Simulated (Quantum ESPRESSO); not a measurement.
# As K-edge XANES of SrAs2O6 (P-31m), part 2 of 3

Aim: the near-edge shape at the As K edge of SrAs2O6 (P-31m), and what the core hole does to it.

Quantum ESPRESSO 7.5; X-ray absorption near-edge structure, plane-wave PAW LDA, one-electron final states by a Lanczos continued fraction.

So far. Step 2 (Ground state of the crystal): The mesh shows a gap of 3.53 eV, so the hole is first treated in a charged cell, without the excited electron. Step 3 (Spectrum without a core hole, As atom 2): Main maxima below 30 eV (height): 7.3 eV (2.58) and 28.7 eV (0.64). A K edge sees empty p states on the absorber.

## Step 5: The atom with a core hole

Level of this step: all-electron atom with a core hole and its PAW potential, LDA, scalar-relativistic (Quantum ESPRESSO).

The frozen core must hold the hole, so the absorber gets a data set of its own.

As.lda-nx-kjpaw-1sch.ld1.in

```
&input
   title='As', zed=33., rel=1, iswitch=3, dft='PZ',
   config='1s1 2s2 2p6 3s2 3p6 4s2 4p4 3d10 4d-1'
/
&inputp
   file_pseudopw='As.lda-nx-kjpaw-1sch.UPF', author='',
   lpaw=.true.,
   pseudotype=3,
   lloc=2,
   which_augfun='PSQ',
   rmatch_augfun_nc=.true.,
   nlcc=.true.,
   new_core_ps=.true.,
   rcore=1.5,
   tm=.true.,
   zval=6,
   lgipaw_reconstruction=.true., use_paw_as_gipaw=.true.
/
5
4S  1  0  2.00  0.00  1.60  1.80  0.0
4S  1  0  0.00  0.40  1.60  1.80  0.0
4P  2  1  4.00  0.00  1.60  2.00  0.0
4P  2  1  0.00  2.00  1.60  2.00  0.0
4D  3  2  -2.00  0.50  2.00  2.00  0.0
```

The run is started by

```console
$ ld1.x < As.lda-nx-kjpaw-1sch.ld1.in > As.lda-nx-kjpaw-1sch.ld1.out
```

Output:

```text
     [... banner and references ...]
PAW data will be used for GIPAW calculation
     --------------------------- All-electron run ----------------------------

     As
     scalar relativistic calculation

     atomic number is 33.00
     dft =PZ   lsd =0 sic =0 latt =0  beta=0.20 tr2=1.0E-14
     Exchange-correlation= PZ
                           (   1   1   0   0   0   0   0)
     mesh =1209 r(mesh) =  99.83237 a.u. xmin = -7.00 dx = 0.01250
     1 Ry =  13.60569312 eV, c = 137.03599908

     n l     nl                  e(Ry)          e(Ha)          e(eV)
     1 0     1S 1( 1.00)      -888.6993      -444.3496    -12091.3694
     2 0     2S 1( 2.00)      -115.6349       -57.8175     -1573.2934
     2 1     2P 1( 6.00)      -103.5718       -51.7859     -1409.1656
[...]
3 2     3D 1(10.00)        -3.9707        -1.9853       -54.0241

     final scf error:  7.7E-15 reached in  32 iterations

     Etot =   -3641.844101 Ry,   -1820.922050 Ha,  -49549.813239 eV

     Ekin =    3698.943184 Ry,    1849.471592 Ha,   50326.685839 eV
     Encl =   -9002.547607 Ry,   -4501.273804 Ha, -122485.900070 eV
     Eh   =    1804.809561 Ry,     902.404780 Ha,   24555.685028 eV
     Exc  =    -143.049238 Ry,     -71.524619 Ha,   -1946.284036 eV

     normalization and overlap integrals

     s(1S/1S) =  1.000000  <r> =   0.0451  <r2> =    0.0027  r(max) =   0.0296
     s(1S/2S) = -0.005487
     s(1S/3S) = -0.002099
     s(1S/4S) = -0.000671
     s(2S/2S) =  1.000000  <r> =   0.1987  <r2> =    0.0465  r(max) =   0.1680
[...]
s(2P/2P) =  1.000000  <r> =   0.1718  <r2> =    0.0361  r(max) =   0.1325
     s(2P/3P) = -0.001029
     s(2P/4P) = -0.000255
     s(3S/3S) =  1.000000  <r> =   0.5817  <r2> =    0.3898  r(max) =   0.5109
[...]
Ekin =    3698.943184 Ry,    1849.471592 Ha,   50326.685839 eV
     Encl =   -9002.547607 Ry,   -4501.273804 Ha, -122485.900070 eV
     Eh   =    1804.809561 Ry,     902.404780 Ha,   24555.685028 eV
     Exc  =    -143.049238 Ry,     -71.524619 Ha,   -1946.284036 eV

     normalization and overlap integrals

[...]
s(2S/4S) = -0.000392
     s(2P/2P) =  1.000000  <r> =   0.1718  <r2> =    0.0361  r(max) =   0.1325
     s(2P/3P) = -0.001029
     s(2P/4P) = -0.000255
     s(3S/3S) =  1.000000  <r> =   0.5817  <r2> =    0.3898  r(max) =   0.5109
     s(3S/4S) = -0.000236
     s(3P/3P) =  1.000000  <r> =   0.5916  <r2> =    0.4109  r(max) =   0.5046
     s(3P/4P) = -0.000165
     s(4S/4S) =  1.000000  <r> =   1.8091  <r2> =    3.7686  r(max) =   1.5159
     s(4P/4P) =  1.000000  <r> =   2.2956  <r2> =    6.2384  r(max) =   1.8058
     s(3D/3D) =  1.000000  <r> =   0.6293  <r2> =    0.4957  r(max) =   0.4509

     ------------------------ End of All-electron run ------------------------

     ---------------------- Testing the pseudopotential ----------------------

     As
     scalar relativistic calculation

     atomic number is 33.00   valence charge is  6.00
     dft = SLA  PZ   NOGX NOGC   lsd =0 sic =0 latt =0  beta=0.20 tr2=1.0E-14
     mesh =1209 r(mesh) =  99.83237 xmin = -7.00 dx = 0.01250

     n l     nl             e AE (Ry)        e PS (Ry)    De AE-PS (Ry)
     1 0     4S   1( 2.00)       -1.25607       -1.25607        0.00000
     2 1     4P   1( 4.00)       -0.49219       -0.49220        0.00000

     eps = 3.1E-15  iter =  3

     Etot =   -3641.844101 Ry,   -1820.922050 Ha,  -49549.813239 eV
     Etotps =  -156.435728 Ry,     -78.217864 Ha,   -2128.416512 eV

     Ekin =      32.825005 Ry,      16.412503 Ha,     446.606946 eV
     Encl =     -61.551252 Ry,     -30.775626 Ha,    -837.447443 eV
     Ehrt =      15.339754 Ry,       7.669877 Ha,     208.707982 eV
     Ecxc =    -143.049235 Ry,     -71.524618 Ha,   -1946.283997 eV
     (Ecc =      -5.712168 Ry,      -2.856084 Ha,     -77.718009 eV)

     ---------------------- End of pseudopotential test ----------------------
```

Run time: 1.1 s. Hardware: 1 MPI rank of Intel Xeon Platinum 8488C (Sapphire Rapids), shared host; peak memory 0.13 GiB.

Removing the core electron and adding it to the valence shell costs the free atom 11886.7 eV.

## Step 6: Cell with FCH, As atom 2

The holes are 4.9 Å apart. The excited electron is left out and a uniform background balances the charge.

scf.in

```
&control
   calculation='scf', prefix='x', pseudo_dir='../pp', outdir='tmp', tprnfor=.true.
/
&system
   ibrav=0, nat=9, ntyp=4, nbnd=32
   ecutwfc=47, ecutrho=360
   occupations='fixed'
   tot_charge=1
/
&electrons
   conv_thr=9.0e-08, electron_maxstep=120
   mixing_beta=0.5
/
ATOMIC_SPECIES
Sr 1.0 Sr.lda-spn-kjpaw.UPF
As0 1.0 As.lda-nx-kjpaw-1sch.UPF
As 1.0 As.lda-nx-kjpaw.UPF
O 1.0 O.lda-n-kjpaw.UPF
CELL_PARAMETERS angstrom
  4.87850429 0.00000000 0.00000000
  -2.43925215 4.22490865 0.00000000
  0.00000000 0.00000000 5.45107397
ATOMIC_POSITIONS crystal
Sr   0.00000000 0.00000000 0.00000000
As0  0.66666667 0.33333333 0.50000000
As   0.33333333 0.66666667 0.50000000
O    0.61644588 0.00000000 0.69059964
O    0.38355412 0.00000000 0.30940036
O    0.61644588 0.61644588 0.30940036
O    0.38355412 0.38355412 0.69059964
O    0.00000000 0.38355412 0.30940036
O    0.00000000 0.61644588 0.69059964
K_POINTS automatic
4 4 4 0 0 0
```

The run is started by

```console
$ OMP_NUM_THREADS=1 mpirun --oversubscribe --bind-to none -np 4 pw.x -nk 4 -in scf.in > scf.out
```

Output:

```text
     [... banner and references ...]
[banner, memory and clock lines left out]
using ibrav=0 with symmetry is DISCOURAGED, use correct ibrav instead

     G-vector sticks info

     bravais-lattice index     =            0
     lattice parameter (alat)  =       9.2190  a.u.
     unit-cell volume          =     758.1981 (a.u.)^3
     number of atoms/cell      =            9
     number of atomic types    =            4
     number of electrons       =        56.00
     number of Kohn-Sham states=           32
     kinetic-energy cutoff     =      47.0000  Ry
     charge density cutoff     =     360.0000  Ry
     scf convergence threshold =      9.0E-08
     mixing beta               =       0.5000
     number of iterations used =            8  plain     mixing
     Exchange-correlation= SLA  PZ   NOGX NOGC
                           (   1   1   0   0   0   0   0)

     celldm(1)=   9.219037  celldm(2)=   0.000000  celldm(3)=   0.000000
     celldm(4)=   0.000000  celldm(5)=   0.000000  celldm(6)=   0.000000

     crystal axes: (cart. coord. in units of alat)
               a(1) = (   1.000000   0.000000   0.000000 )
               a(2) = (  -0.500000   0.866025   0.000000 )
               a(3) = (   0.000000   0.000000   1.117366 )

     reciprocal axes: (cart. coord. in units 2 pi/alat)
               b(1) = (  1.000000  0.577350 -0.000000 )
               b(2) = (  0.000000  1.154701  0.000000 )
               b(3) = (  0.000000 -0.000000  0.894962 )

     PseudoPot. #1 for Sr:     Pseudo is Projector augmented-wave + core cor, Zval = 10.0

     PseudoPot. #2 for As:     Pseudo is Projector augmented-wave + core cor, Zval =  6.0

[...]
iteration # 11     ecut=    47.00 Ry     beta= 0.50
     Davidson diagonalization with overlap
     ethr =  2.21E-09,  avg # of iterations =  6.7

     total energy              =    -824.34745760 Ry
     estimated scf accuracy    <       0.00000071 Ry

     iteration # 12     ecut=    47.00 Ry     beta= 0.50
     Davidson diagonalization with overlap
     ethr =  1.26E-09,  avg # of iterations =  2.0

     End of self-consistent calculation

          k = 0.0000 0.0000 0.0000 (  4085 PWs)   bands (ev):

   -25.2395 -16.0279 -12.3713 -12.3713 -12.2924 -10.8547 -10.8547  -7.7656
    -7.2606  -7.2606  -7.2010  -1.9030  -1.7312  -0.5170  -0.5170   0.2466
     0.2466   3.2708   3.2708   3.3893   3.9475   4.5409   4.5409   4.6622
     4.6622   4.7053   4.8863   4.8863   7.7293   9.9132  12.2042  13.4347

     [... bands of 12 further k-points ...]

     highest occupied, lowest unoccupied level (ev):     5.1790    7.7293

!    total energy              =    -824.34745765 Ry
     total all-electron energy =    -15408.144697 Ry
     estimated scf accuracy    <       0.00000007 Ry

     The total energy is the sum of the following terms:
     one-electron contribution =     -85.14028084 Ry
     hartree contribution      =      77.64431218 Ry
     xc contribution           =     -84.16064104 Ry
     ewald contribution        =    -213.53077565 Ry
     one-center paw contrib.   =    -519.16007229 Ry

     convergence has been achieved in  12 iterations

     Forces acting on atoms (cartesian axes, Ry/au):

     atom    1 type  1   force =     0.00000000    0.00000000    0.00000000
     atom    2 type  2   force =     0.00000000    0.00000000    0.00000000
     atom    3 type  3   force =     0.00000000    0.00000000    0.00000000
[...]
atom    8 type  4   force =    -0.01831500   -0.01483866   -0.01081078
     atom    9 type  4   force =    -0.02200816   -0.00844192    0.01081078

     Total force =     0.063522     Total SCF correction =     0.000696

     XML data file, charge density, pseudopotentials, collected wavefunctions
```

Wall time 19 s (4 MPI ranks); peak memory 0.19 GiB; 75 s of CPU time.

Energy with the hole: -209638.488 eV, cores included.

## Step 7: Spectrum with FCH, As atom 2

The Lanczos recursion gives the spectrum without computing empty bands; each polarisation needs a run of its own on the full k mesh. xe0 is set between filled and empty states, and states below it are cut. The file of filecore holds the core orbital, taken from the hole-free data set.

xspectra.in

```
&input_xspectra
   calculation='xanes_dipole', edge='K'
   prefix='x', outdir='tmp', xiabs=2, xe0=6.4542
   xonly_plot=.false., x_save_file='xanes.sav'
   xniter=3000, xcheck_conv=20, xerror=0.005
   xcoordcrys=.false., xepsilon(1)=1, xepsilon(2)=0, xepsilon(3)=0
/
&plot
   xnepoint=501, xemin=-10, xemax=70, terminator=.true., cut_occ_states=.true.
   xgamma=0.4
/
&pseudos
   filecore='../As.wfc'
/
&cut_occ
   cut_desmooth=0.1, cut_stepl=0.05, cut_stepu=0.05, cut_ierror=1e-5
/
4 4 4 0 0 0
```

xspectra_1.in, as its differences from xspectra.in of step 7:

```diff
@@ -5,3 +5,3 @@
    xniter=3000, xcheck_conv=20, xerror=0.005
-   xcoordcrys=.false., xepsilon(1)=1, xepsilon(2)=0, xepsilon(3)=0
+   xcoordcrys=.false., xepsilon(1)=0, xepsilon(2)=0, xepsilon(3)=1
 /
```

The run is started by

```console
$ OMP_NUM_THREADS=1 mpirun --oversubscribe --bind-to none -np 4 xspectra.x -nk 4 -in xspectra.in > xspectra.out
```

Output:

```text
     [... banner and references ...]
Reading input_file

     calculation: xanes_dipole

     xepsilon  [cartesian coordinates]:   1.000000   0.000000   0.000000

     xonly_plot: FALSE
        => complete calculation: Lanczos + spectrum plot

     filecore (core-wavefunction file): ../As.wfc

     main plot parameters:
        cut_occ_states: TRUE
        gamma_mode:  constant
        -> using xgamma [eV]:  0.40
        xemin [eV]: -10.00
        xemax [eV]:  70.00
        xnepoint:  501
        xe0 [eV]:   6.454200 (energy zero read in input file)

     WARNING: variable ef_r is obsolete

                      Reading SCF save directory: x.save

     tmp/x.save/

     Exchange-correlation= PZ
                           (   1   1   0   0   0   0   0)

     G-vector sticks info

                           Getting the Fermi energy

     From SCF save directory:
        ehomo [eV]:    5.1790 (highest occupied level)
        elumo [eV]:    7.7293 (lowest occupied level)
        ef    [eV]:    5.1790

     -> ef (in eV) will be written in x_save_file

                           Energy zero of the spectrum

     -> ef will NOT be used as energy zero of the spectrum
       (because xe0 read in input file)

     G-vector sticks info

     bravais-lattice index     =            0
     lattice parameter (alat)  =       9.2190  a.u.
     unit-cell volume          =     758.1981 (a.u.)^3
     number of atoms/cell      =            9
     number of atomic types    =            4
     number of electrons       =        56.00
     number of Kohn-Sham states=           32
     kinetic-energy cutoff     =      47.0000  Ry
     charge density cutoff     =     360.0000  Ry
     Exchange-correlation= PZ
                           (   1   1   0   0   0   0   0)

     celldm(1)=   9.219037  celldm(2)=   0.000000  celldm(3)=   0.000000
     celldm(4)=   0.000000  celldm(5)=   0.000000  celldm(6)=   0.000000

     crystal axes: (cart. coord. in units of alat)
               a(1) = (   1.000000   0.000000   0.000000 )
               a(2) = (  -0.500000   0.866025   0.000000 )
               a(3) = (   0.000000   0.000000   1.117366 )

     reciprocal axes: (cart. coord. in units 2 pi/alat)
               b(1) = (  1.000000  0.577350 -0.000000 )
               b(2) = (  0.000000  1.154701  0.000000 )
               b(3) = (  0.000000 -0.000000  0.894962 )

     PseudoPot. #1 for Sr:     Pseudo is Projector augmented-wave + core cor, Zval = 10.0

     PseudoPot. #2 for As:     Pseudo is Projector augmented-wave + core cor, Zval =  6.0

     PseudoPot. #3 for As:     Pseudo is Projector augmented-wave + core cor, Zval =  5.0

     ../pp/O.lda-n-kjpaw.UPF
     Pseudo is Projector augmented-wave + core cor, Zval =  6.0
     Shape of augmentation charge: PSQ
     Using radial grid of 1095 points,  4 beta functions with:
                l(1) =   0
                l(2) =   0
                l(3) =   1
                l(4) =   1
     Q(r) pseudized with 0 coefficients

     atomic species   valence    mass     pseudopotential
     Sr               10.00     1.00000     Sr( 1.00)
     As0               6.00     1.00000     As( 1.00)
     As                5.00     1.00000     As( 1.00)
     O                 6.00     1.00000     O ( 1.00)

      6 Sym. Ops. (no inversion) found

   Cartesian axes

     site n.     atom                  positions (alat units)
         1        Sr     tau(   1) = (   0.0000000   0.0000000   0.0000000  )
         2        As0    tau(   2) = (   0.5000000   0.2886751   0.5586829  )
         3        As     tau(   3) = (  -0.0000000   0.5773503   0.5586829  )
         4        O      tau(   4) = (   0.6164459   0.0000000   0.7716524  )
         5        O      tau(   5) = (   0.3835541   0.0000000   0.3457134  )
         6        O      tau(   6) = (   0.3082229   0.5338578   0.3457134  )
         7        O      tau(   7) = (   0.1917771   0.3321676   0.7716524  )
         8        O      tau(   8) = (  -0.1917771   0.3321676   0.3457134  )
[...]
k(    3) = (   0.0000000   0.0000000   0.4474810), wk =   0.0312500
        k(    4) = (   0.0000000   0.0000000   0.6712215), wk =   0.0312500
        k(    5) = (   0.0000000   0.2886751   0.0000000), wk =   0.0312500
[...]
k(   62) = (   0.7500000   1.2990381   0.2237405), wk =   0.0312500
        k(   63) = (   0.7500000   1.2990381   0.4474810), wk =   0.0312500
        k(   64) = (   0.7500000   1.2990381   0.6712215), wk =   0.0312500

     Dense  grid:    87453 G-vectors     FFT dimensions: (  60,  60,  64)

     Smooth grid:    33003 G-vectors     FFT dimensions: (  45,  45,  45)

     The potential is recalculated from file :
     tmp/x.save/charge-density

     Starting wfcs are   40 atomic wfcs
     Checking if some PAW data can be deallocated...

               Reading core wavefunction file for the absorbing atom

     ../As.wfc successfully read

                              Attributing the PAW radii
                     for the absorbing atom [units: Bohr radius]

        PAW proj 1: r_paw(l= 0)= 2.70  (1.5*r_cut)
        PAW proj 2: r_paw(l= 0)= 2.70  (1.5*r_cut)
        PAW proj 3: r_paw(l= 1)= 3.00  (1.5*r_cut)
        PAW proj 4: r_paw(l= 1)= 3.00  (1.5*r_cut)

        NB: The calculation will not necessary use all these r_paw values.
            - For a edge in the electric-dipole approximation,
              only the r_paw(l=1) values are used.
            - For a K edge in the electric-quadrupole approximation,
              only the r_paw(l=2) values are used.

            - For a L2 or L3 edge in the electric-quadrupole approximation,

              all projectors (s, p and d) are used.

                          Starting XANES calculation
                     in the electric dipole approximation

     Method of calculation based on the Lanczos recursion algorithm
        - STEP 1: Construction of a kpoint-dependent Lanczos basis,
          in which the Hamiltonian is tridiagonal (each 'iter'
          corresponds to the calculation of one more Lanczos vector)
        - STEP 2: Calculation of the cross-section as a continued fraction
          averaged over the k-points.

     ... Begin STEP 1 ...

        Radial transition matrix element(s) used in the calculation of the
        initial vector of the Lanczos basis (|tilde{phi}_abs> normalized)
        | For PAW proj. (l=1) #1: radial matrix element =   0.003338364
        | For PAW proj. (l=1) #2: radial matrix element =   0.004887809

NB: the    16 k-point are not all listed below because npool=  4
        |-------------------------------------------------------------
        ! k-point #     1:  ( 0.0000,  0.0000,  0.0000),  0.0312,   1
        |-------------------------------------------------------------
 okvan= T
        |   Norm of the initial Lanczos vector: 0.33253333E-02
        |   Estimated error at iter     20:   1.00472443
        |   Estimated error at iter     40:   0.50655105
        |   Estimated error at iter     60:   0.26171758
        |   Estimated error at iter     80:   0.20712439
        |   Estimated error at iter    100:   0.10200542
[...]
!   => CONVERGED at iter    360 with error=  0.00313909
        |-------------------------------------------------------------
        ! k-point #     2:  ( 0.0000,  0.0000,  0.2237),  0.0312,   1
        |-------------------------------------------------------------
 okvan= T
        |   Norm of the initial Lanczos vector: 0.33253600E-02
[...]
!   => CONVERGED at iter    500 with error=  0.00429013
        |-------------------------------------------------------------
     [... 13 further k-points ...]
        ! k-point #    16:  ( 0.0000,  0.8660,  0.6712),  0.0312,   1
        |-------------------------------------------------------------
 okvan= T
        |   Norm of the initial Lanczos vector: 0.33255119E-02
[...]
|   Estimated error at iter    580:   0.00548896
        |   Estimated error at iter    600:   0.00678050
        |   Estimated error at iter    620:   0.00591297
        !   => CONVERGED at iter    640 with error=  0.00482788

     Results of STEP 1 successfully written in x_save_file
     x_save_file name:
     ->  xanes.sav
     x_save_file version:  2

     ... End STEP 1 ...

     ... Begin STEP 2 ...

     The spectrum is calculated using the following parameters:
        xe0 [eV]:    6.4542
        the occupied states are elimintate from the spectrum
        xemin [eV]: -10.00
        xemax [eV]:  70.00
        xnepoint:  501
        constant broadening parameter [eV]:    0.400
        Core level energy [eV]: -0.1187E+05
         (from electron binding energy of neutral atoms in X-ray data booklet)

     Cross-section successfully written in xanes.dat

     ... End STEP 2 ...

                                END JOB XSpectra
```

Run time: 54 s. Hardware: 4 MPI ranks; peak memory 0.15 GiB.

The As K spectrum, As atom 2, full core hole (charged cell) (energy from the lowest empty level; intensity scaled to a mean of 1 over the first 20 eV; folded afterwards to Lorentzian half width 1.07 eV up to 4 eV, rising linearly to 1.75 eV at 25 eV; the points at xe0, where the cut of filled states can leave a spike, are interpolated; polarised curves are means over the symmetry-equivalent atoms):

| E (eV) | isotropic | ε ⊥ c | ε ∥ c |
| --- | --- | --- | --- |
| -2.0 | 0.12 | 0.12 | 0.13 |
| -0.5 | 0.19 | 0.18 | 0.19 |
| 1.0 | 0.32 | 0.32 | 0.33 |
| 2.5 | 0.70 | 0.68 | 0.75 |
| 4.0 | 2.18 | 2.07 | 2.41 |
| 5.5 | 3.49 | 3.61 | 3.27 |
| 7.0 | 1.96 | 2.10 | 1.67 |
| 8.5 | 1.23 | 1.14 | 1.42 |
| 10.0 | 0.82 | 0.72 | 1.01 |
| 11.5 | 0.54 | 0.56 | 0.51 |
| 13.0 | 0.45 | 0.49 | 0.35 |
| 14.5 | 0.39 | 0.42 | 0.32 |
| 16.0 | 0.41 | 0.44 | 0.35 |
| 17.5 | 0.40 | 0.39 | 0.41 |
| 19.0 | 0.36 | 0.34 | 0.41 |
| 20.5 | 0.36 | 0.34 | 0.39 |
| 22.0 | 0.37 | 0.35 | 0.39 |
| 23.5 | 0.38 | 0.38 | 0.39 |
| 25.0 | 0.41 | 0.42 | 0.40 |
| 26.5 | 0.45 | 0.48 | 0.41 |
| 28.0 | 0.54 | 0.57 | 0.46 |
| 29.5 | 0.58 | 0.60 | 0.53 |
| 31.0 | 0.51 | 0.51 | 0.51 |

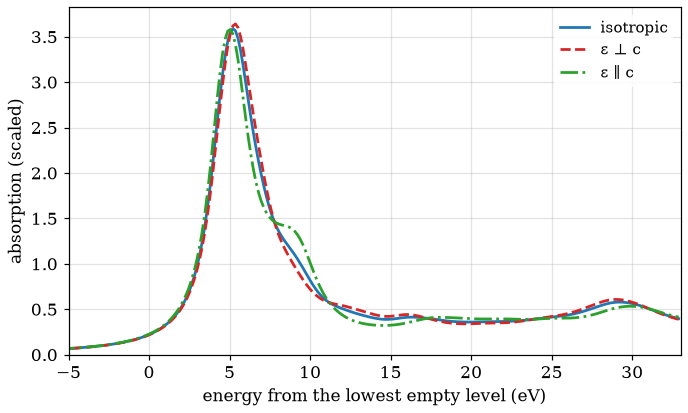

The As K edge, As atom 2, full core hole (charged cell): main maxima at 5.2 and 29.2 eV.

Main maxima below 30 eV (height): 5.2 eV (3.59) and 29.2 eV (0.58). 

(Continued in part 3 of 3.)

[Banner, clock and machine lines of the logs are left out without a mark of their own.]

[Logs are printed without paths, hosts, clocks, repeated set-up lines and the standing remarks that a program may print on its own settings, such as how far it seeks lower states.]

[Hosts, paths, dates, database ids (printed as entryN), source tags and the programs' standing remarks are cut or masked in the printed files.]

[Lists of maxima count a maximum above −3 eV only where it reaches 4 % of the highest in the window and stands out from its surroundings by 2 % of it (1.5 % where it reaches 55 %); shoulders and weaker maxima are passed over, and of the rest the first, up to two pre-edge ones and the few strongest are named.]
